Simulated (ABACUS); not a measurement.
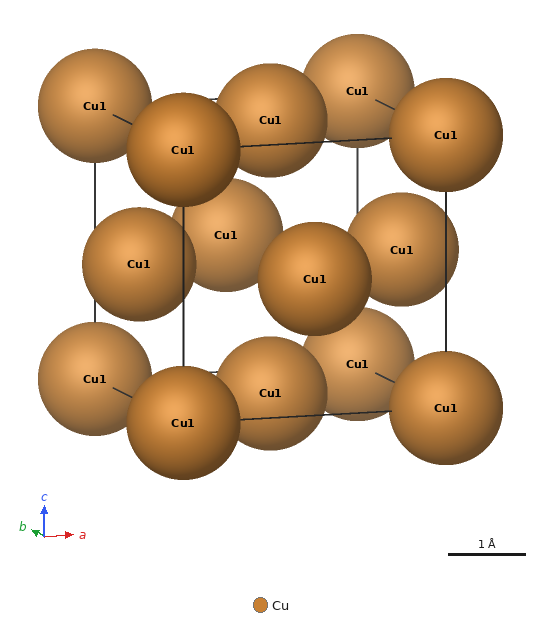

**Figure 1.** The input geometry (spheres-only view of the cell 4 times as large as that of the calculation, set on its symmetry axes, seen slightly off an axis; atoms are numbered from 1 in the order of the input).

**Band-structure run of Cu**

Cu (Fm-3m, 1 atom in the cell), computed with Kohn-Sham DFT of a periodic cell, SCAN, SG15 ONCV 1.2 PBE, no spin polarisation (ABACUS 3.10.1).

The structure derives from an entry of the Crystallography Open Database. It belongs to a series of runs on one base structure; here: bands on the converged density.

**Input file**
```
INPUT_PARAMETERS
suffix              Cu
calculation         nscf
basis_type          pw
pseudo_dir          ./
symmetry            -1
dft_functional      scan
ecutwfc             106.0
pseudo_rcut         10
nspin               1
nbands              20
ks_solver           dav
smearing_method     fd
smearing_sigma      0.00367493
scf_thr             1e-08
scf_nmax            100
mixing_type         broyden
mixing_beta         0.7
mixing_tau          1
init_chg            file
pw_diag_thr         1e-07
out_band            1
kpar                4
```

**File STRU**
```
ATOMIC_SPECIES
Cu 63.5460 Cu_ONCV_PBE-1.2.upf

LATTICE_CONSTANT
1.8897261246

LATTICE_VECTORS
0.0000000000 1.8075000000 1.8075000000
1.8075000000 0.0000000000 1.8075000000
1.8075000000 1.8075000000 0.0000000000

ATOMIC_POSITIONS
Direct

Cu
0.0
1
0.0000000000 0.0000000000 0.0000000000 1 1 1
```

**File KPT**
```
K_POINTS
12
Line
0.00000000 0.00000000 0.00000000 10 // G
0.50000000 0.00000000 0.50000000 10 // X
0.50000000 0.25000000 0.75000000 10 // W
0.37500000 0.37500000 0.75000000 10 // K
0.00000000 0.00000000 0.00000000 10 // G
0.50000000 0.50000000 0.50000000 10 // L
0.62500000 0.25000000 0.62500000 10 // U
0.50000000 0.25000000 0.75000000 10 // W
0.50000000 0.50000000 0.50000000 10 // L
0.37500000 0.37500000 0.75000000 1 // K
0.62500000 0.25000000 0.62500000 10 // U
0.50000000 0.00000000 0.50000000 1 // X
```

Run on 4 threads of Intel Xeon (Sapphire Rapids), 16 GiB of memory available, shared host.

Command:
```bash
OMP_NUM_THREADS=1 mpirun -np 4 abacus > log
```

**What the program printed**
```
ABACUS v3.10.1

               Atomic-orbital Based Ab-initio Computation at UStc

 ------------------------------------------------------------------------------------

 READING GENERAL INFORMATION
                           global_out_dir = OUT.Cu/
                           global_in_card = INPUT
                               pseudo_dir = ./
                              orbital_dir =
                                    DSIZE = 4
                                    GSIZE = 1

 READING UNITCELL INFORMATION
                                    ntype = 1
                  lattice constant (Bohr) = 1.88973
              lattice constant (Angstrom) = 1

 READING ATOM TYPE 1
                               atom label = Cu
                      L=0, number of zeta = 1
                      L=1, number of zeta = 1
                      L=2, number of zeta = 1
             number of atom for this type = 1

                        TOTAL ATOM NUMBER = 1
DIRECT COORDINATES
    atom                   x                   y                   z     mag                  vx                  vy                  vz
taud_Cu1            0.0000000000        0.0000000000        0.0000000000  0.0000        0.0000000000        0.0000000000        0.0000000000

                          Volume (Bohr^3) = 79.7006
                             Volume (A^3) = 11.8104

 Lattice vectors: (Cartesian coordinate: in unit of a_0)
                   +0             +1.8075             +1.8075
              +1.8075                  +0             +1.8075
              +1.8075             +1.8075                  +0
 Reciprocal vectors: (Cartesian coordinate: in unit of 2 pi/a_0)
            -0.276625           +0.276625           +0.276625
            +0.276625           -0.276625           +0.276625
            +0.276625           +0.276625           -0.276625
 The esolver type has been set to : ksdft_pw

                PAO radial cut off (Bohr) = 10

 Read in pseudopotential file is Cu_ONCV_PBE-1.2.upf
                     pseudopotential type = NC
          exchange-correlation functional = PBE
                 nonlocal core correction = 0
                        valence electrons = 19
                                     lmax = 2
                           number of zeta = 0
                     number of projectors = 6
                           L of projector = 0
                           L of projector = 0
                           L of projector = 1
                           L of projector = 1
                           L of projector = 2
                           L of projector = 2
 XC functional updated to : scan
          exchange-correlation functional = SCAN
     initial pseudo atomic orbital number = 0

 SETUP THE ELECTRONS NUMBER
            electron number of element Cu = 19
      total electron number of element Cu = 19
            AUTOSET number of electrons:  = 19
                           occupied bands = 10
                                   NBANDS = 20
                                   NLOCAL = 9

%%%%%%%%%%%%%%%%%%%%%%%%%%%%%%%%%%%%%%%%%%%%%%%%%%%%%%%%%%%%%%%%%%%%%%%%%%%%%%%%%%%%%%%%%%%%%%%%%%%%%%%%%%
 Warning: the number of valence electrons in pseudopotential > 11 for Cu: [Ar] 3d10 4s1
 Pseudopotentials with additional electrons can yield (more) accurate outcomes, but may be less efficient.
 If you're confident that your chosen pseudopotential is appropriate, you can safely ignore this warning.
%%%%%%%%%%%%%%%%%%%%%%%%%%%%%%%%%%%%%%%%%%%%%%%%%%%%%%%%%%%%%%%%%%%%%%%%%%%%%%%%%%%%%%%%%%%%%%%%%%%%%%%%%%

 SETUP THE PLANE WAVE BASIS
 energy cutoff for charge/potential (unit:Ry) = 424
            fft grid for charge/potential = [ 32, 32, 32 ]
                        fft grid division = [ 1, 1, 1 ]
        big fft grid for charge/potential = [ 32, 32, 32 ]
                                     nbxx = 32768
                                     nrxx = 32768

 SETUP PLANE WAVES FOR CHARGE/POTENTIAL
                    number of plane waves = 11791
                         number of sticks = 673

 PARALLEL PW FOR CHARGE/POTENTIAL
     PROC   COLUMNS(POT)             PW
        1            673          11791
 --------------- sum -------------------
        1            673          11791
                            number of |g| = 169
                                  max |g| = 38.2607
                                  min |g| = 0

----------- Double Check Mixing Parameters Begin ------------
mixing_type: broyden
mixing_beta: 0.7
mixing_gg0: 1
mixing_gg0_min: 0.1
mixing_ndim: 8
----------- Double Check Mixing Parameters End ------------

 SETUP K-POINTS
                                    nspin = 1
                                   nkstot = 102
K-POINTS DIRECT COORDINATES
 KPOINTS    DIRECT_X    DIRECT_Y    DIRECT_Z  WEIGHT
       1  0.00000000  0.00000000  0.00000000  1.0000
       2  0.05000000  0.00000000  0.05000000  1.0000
       3  0.10000000  0.00000000  0.10000000  1.0000
       4  0.15000000  0.00000000  0.15000000  1.0000
       5  0.20000000  0.00000000  0.20000000  1.0000
       6  0.25000000  0.00000000  0.25000000  1.0000
       7  0.30000000  0.00000000  0.30000000  1.0000
       8  0.35000000  0.00000000  0.35000000  1.0000
       9  0.40000000  0.00000000  0.40000000  1.0000
      10  0.45000000  0.00000000  0.45000000  1.0000
      11  0.50000000  0.00000000  0.50000000  1.0000
      12  0.50000000  0.02500000  0.52500000  1.0000
      13  0.50000000  0.05000000  0.55000000  1.0000
      14  0.50000000  0.07500000  0.57500000  1.0000
      15  0.50000000  0.10000000  0.60000000  1.0000
      16  0.50000000  0.12500000  0.62500000  1.0000
      17  0.50000000  0.15000000  0.65000000  1.0000
      18  0.50000000  0.17500000  0.67500000  1.0000
      19  0.50000000  0.20000000  0.70000000  1.0000
      20  0.50000000  0.22500000  0.72500000  1.0000
      21  0.50000000  0.25000000  0.75000000  1.0000
      22  0.48750000  0.26250000  0.75000000  1.0000
      23  0.47500000  0.27500000  0.75000000  1.0000
      24  0.46250000  0.28750000  0.75000000  1.0000
      25  0.45000000  0.30000000  0.75000000  1.0000
      26  0.43750000  0.31250000  0.75000000  1.0000
      27  0.42500000  0.32500000  0.75000000  1.0000
      28  0.41250000  0.33750000  0.75000000  1.0000
      29  0.40000000  0.35000000  0.75000000  1.0000
      30  0.38750000  0.36250000  0.75000000  1.0000
[... 72 further k points ...]

           k-point number in this process = 26
       minimum distributed K point number = 25

[... K-POINTS CARTESIAN COORDINATES: 26 rows ...]

[... K-POINTS DIRECT COORDINATES: 26 rows ...]

 SETUP PLANE WAVES FOR WAVE FUNCTIONS
     energy cutoff for wavefunc (unit:Ry) = 106
              fft grid for wave functions = [ 32, 32, 32 ]
                    number of plane waves = 1917
                         number of sticks = 199

 PARALLEL PW FOR WAVE FUNCTIONS
     PROC   COLUMNS(POT)             PW
        1            199           1917
 --------------- sum -------------------
        1            199           1917

 SETUP NONLOCAL PSEUDOPOTENTIALS IN PLANE WAVE BASIS
 Cu non-local projectors:
 projector 1 L=0
 projector 2 L=0
 projector 3 L=1
 projector 4 L=1
 projector 5 L=2
 projector 6 L=2
      TOTAL NUMBER OF NONLOCAL PROJECTORS = 18

 Init Non-Local PseudoPotential table :
 Init Non-Local-Pseudopotential done.

                                     npwx = 1480

 -------------------------------------------
 NONSELF-CONSISTENT
 -------------------------------------------
                                 init_chg = file
 try to read charge from file
 Read in the charge density: OUT.Cu//Cu-CHARGE-DENSITY.restart
 try to read kinetic energy density from file
 Read in the kinetic energy density: OUT.Cu//Cu-TAU-DENSITY.restart

 PW ALGORITHM --------------- ION=   1  ELEC=   1--------------------------------
 k(1/102) Iter steps (avg)=11 threshold=1e-07
 k(2/102) Iter steps (avg)=14 threshold=1e-07
 k(3/102) Iter steps (avg)=11 threshold=1e-07
 k(4/102) Iter steps (avg)=20 threshold=1e-07
 k(5/102) Iter steps (avg)=20 threshold=1e-07
 k(6/102) Iter steps (avg)=13 threshold=1e-07
 k(7/102) Iter steps (avg)=12 threshold=1e-07
 k(8/102) Iter steps (avg)=15 threshold=1e-07
 k(9/102) Iter steps (avg)=17 threshold=1e-07
 k(10/102) Iter steps (avg)=56 threshold=1e-07
 k(11/102) Iter steps (avg)=28 threshold=1e-07
 k(12/102) Iter steps (avg)=22 threshold=1e-07
 k(13/102) Iter steps (avg)=18 threshold=1e-07
 k(14/102) Iter steps (avg)=18 threshold=1e-07
 k(15/102) Iter steps (avg)=17 threshold=1e-07
 k(16/102) Iter steps (avg)=18 threshold=1e-07
 k(17/102) Iter steps (avg)=17 threshold=1e-07
 k(18/102) Iter steps (avg)=17 threshold=1e-07
 k(19/102) Iter steps (avg)=17 threshold=1e-07
 k(20/102) Iter steps (avg)=16 threshold=1e-07
 k(21/102) Iter steps (avg)=15 threshold=1e-07
 k(22/102) Iter steps (avg)=17 threshold=1e-07
 k(23/102) Iter steps (avg)=17 threshold=1e-07
 k(24/102) Iter steps (avg)=25 threshold=1e-07
 k(25/102) Iter steps (avg)=24 threshold=1e-07
 k(26/102) Iter steps (avg)=24 threshold=1e-07
[... levels at 26 k points of this process ...]

 Density error is 0.00000000000
                          Error Threshold = 1.00000000000e-07
----------------------------------------------------------
     Energy           Rydberg                 eV
----------------------------------------------------------
 E_KohnSham     -365.0473366929      -4966.7238187482
 E_KS(sigma->0) -365.0472951184      -4966.7232530974
 E_Harris       -365.0473366929      -4966.7238187482
 E_band         -27.4511474621       -373.4920221232
 E_one_elec     -196.5523429046      -2674.2318187527
 E_Hartree      108.6728070272       1478.5693932244
 E_xc           -34.8828398107       -474.6053838470
 E_Ewald        -242.2848778557      -3296.4548780713
 E_entropy(-TS) -0.0000831491        -0.0011313015
 E_descf        0.0000000000         0.0000000000
 E_exx          0.0000000000         0.0000000000
 E_Fermi        1.4241808338         19.3769743224
----------------------------------------------------------

 charge density convergence is achieved
 final etot is -4966.7238187 eV
 EFERMI = 19.376974322 eV

 STATE ENERGY(eV) AND OCCUPATIONS    NSPIN == 1
 1/26 kpoint (Cartesian) = 0.0000 0.0000 0.0000 (1459 pws)
       1       -98.9719      0.0196078
       2       -55.3395      0.0196078
       3       -55.3395      0.0196078
       4       -55.3395      0.0196078
       5        7.66244      0.0196078
       6        14.1317      0.0196078
       7        14.1317      0.0196078
       8        14.1317      0.0196078
       9        14.9699      0.0196078
      10        14.9699      0.0196078
      11        40.8650        0.00000
      12        43.8816        0.00000
      13        43.8816        0.00000
      14        43.8816        0.00000
      15        46.1748        0.00000
      16        46.1748        0.00000
      17        46.1748        0.00000
      18        50.1771        0.00000
      19        55.4522        0.00000
      20        55.4522        0.00000

 2/26 kpoint (Cartesian) = 0.0000 0.027663 0.0000 (1459 pws)
       1       -98.9714      0.0196078
       2       -55.3420      0.0196078
       3       -55.3405      0.0196078
       4       -55.3405      0.0196078
       5        7.78871      0.0196078
       6        14.0941      0.0196078
       7        14.1612      0.0196078
       8        14.1612      0.0196078
       9        14.9367      0.0196078
      10        14.9833      0.0196078
      11        40.4134        0.00000
      12        42.5615        0.00000
      13        42.5615        0.00000
      14        43.3228        0.00000
      15        46.8978        0.00000
      16        47.5683        0.00000
      17        47.5683        0.00000
      18        50.4842        0.00000
      19        53.1731        0.00000
      20        55.6757        0.00000

 3/26 kpoint (Cartesian) = 0.0000 0.055325 0.0000 (1451 pws)
       1       -98.9701      0.0196078
       2       -55.3494      0.0196078
       3       -55.3434      0.0196078
       4       -55.3434      0.0196078
       5        8.16347      0.0196078
       6        13.9856      0.0196078
       7        14.2486      0.0196078
       8        14.2486      0.0196078
       9        14.8425      0.0196078
      10        15.0223      0.0196078
      11        39.4806        0.00000
      12        40.6075        0.00000
      13        40.6075        0.00000
      14        42.1049        0.00000
      15        48.4199        0.00000
      16        48.6401        0.00000
      17        49.7321        0.00000
      18        49.7321        0.00000
      19        53.4318        0.00000
      20        56.3577        0.00000

 4/26 kpoint (Cartesian) = 0.0000 0.082988 0.0000 (1447 pws)
       1       -98.9680      0.0196078
       2       -55.3609      0.0196078
       3       -55.3479      0.0196078
       4       -55.3479      0.0196078
       5        8.77262      0.0196078
       6        13.8184      0.0196078
       7        14.3906      0.0196078
       8        14.3906      0.0196078
       9        14.7066      0.0196078
      10        15.0832      0.0196078
      11        38.5102        0.00000
      12        38.6971        0.00000
      13        38.6971        0.00000
      14        40.6735        0.00000
      15        45.1477        0.00000
      16        50.9444        0.00000
      17        51.9602        0.00000
      18        51.9602        0.00000
      19        55.4685        0.00000
      20        57.5305        0.00000

 5/26 kpoint (Cartesian) = 0.0000 0.11065 0.0000 (1463 pws)
       1       -98.9654      0.0196078
       2       -55.3754      0.0196078
       3       -55.3537      0.0196078
       4       -55.3537      0.0196078
       5        9.58419      0.0196078
       6        13.6106      0.0196078
       7        14.5692      0.0196078
       8        14.5805      0.0196078
       9        14.5805      0.0196078
      10        15.1603      0.0196078
      11        36.9167        0.00000
      12        36.9167        0.00000
      13        37.6515        0.00000
      14        38.9169        0.00000
      15        42.3355        0.00000
      16        53.6406        0.00000
      17        54.1394        0.00000
      18        54.1394        0.00000
      19        57.7064        0.00000
      20        58.5105        0.00000

 6/26 kpoint (Cartesian) = 0.0000 0.13831 0.0000 (1475 pws)
       1       -98.9624      0.0196078
       2       -55.3913      0.0196078
       3       -55.3600      0.0196078
       4       -55.3600      0.0196078
       5        10.5243      0.0196078
       6        13.3839      0.0196078
       7        14.5146      0.0196078
       8        14.8072      0.0196078
       9        14.8072      0.0196078
      10        15.2464      0.0196078
      11        35.3075        0.00000
      12        35.3075        0.00000
      13        36.4374        0.00000
      14        36.9413        0.00000
      15        40.5775        0.00000
      16        56.2520        0.00000
      17        56.2520        0.00000
      18        56.6664        0.00000
      19        59.0219        0.00000
      20        59.8464        0.00000

[... levels at 20 further k points ...]

 --------------------------------------------
 !FINAL_ETOT_IS -4966.723818748181 eV
 --------------------------------------------

 Output bands in file: OUT.Cu/BANDS_1.dat
```

**Results in brief**

- outcome: converged
- space group (tolerance 0.01 Å): Fm-3m (225)
- electrons treated: 19
- Fermi energy of the self-consistent step: 17.230 eV
- wall time: 8.9 s (CPU time 35 s)
- peak memory: 0.36 GiB
